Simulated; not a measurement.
# Ge: zone-centre modes as displacements

Germanium (Ge), cubic, space group Fd3̄m (No. 227). The arrows show how the atoms move in one of the vibrations at the zone centre; half a period later all arrows turn round. Modes computed with PBEsol by linear response, at the computed lattice constants.

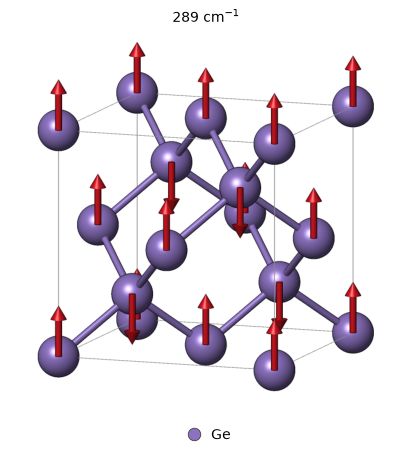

The mode at 289 cm⁻¹ is threefold, so the motion can also point elsewhere.

Run time: 18 s on 4 threads of Arm Neoverse V2, shared host (DFPT phonons, PBEsol, Ge, 2 atoms, k-mesh 12×12×12, cutoff 420 eV).
